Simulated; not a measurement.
# KF: vibrational heat capacity

Carobbiite (KF), cubic, space group Fm3̄m (No. 225), a = 5.162 Å. The phonons behind the curve were computed with LDA by linear response on a 4 × 4 × 4 mesh of wavevectors (a plane-wave cutoff of 420 eV and 8 × 8 × 8 k-points), at the computed lattice constants.

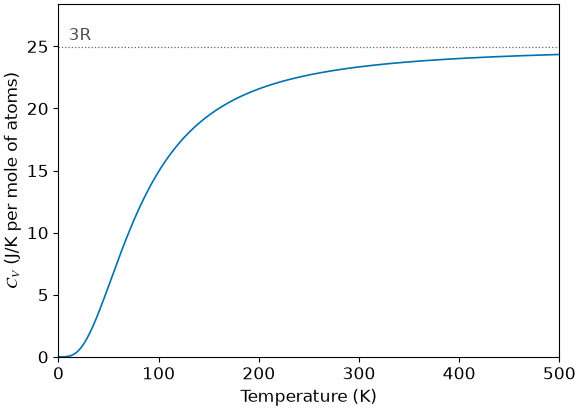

At 300 K the heat capacity is 23.3 J/K per mole of atoms, 94 % of the classical 3R = 24.9. It passes half of the classical value at 84 K. The highest phonon frequency is 339 cm⁻¹, which corresponds to 488 K: far below that temperature the stiffest modes are hardly excited. All of this is harmonic, at constant volume.

The run (DFPT phonons, LDA, KF, 2 atoms, k-mesh 8×8×8, cutoff 420 eV, q-mesh 4×4×4) took 34 s on 4 threads of Arm Neoverse V2, shared host.
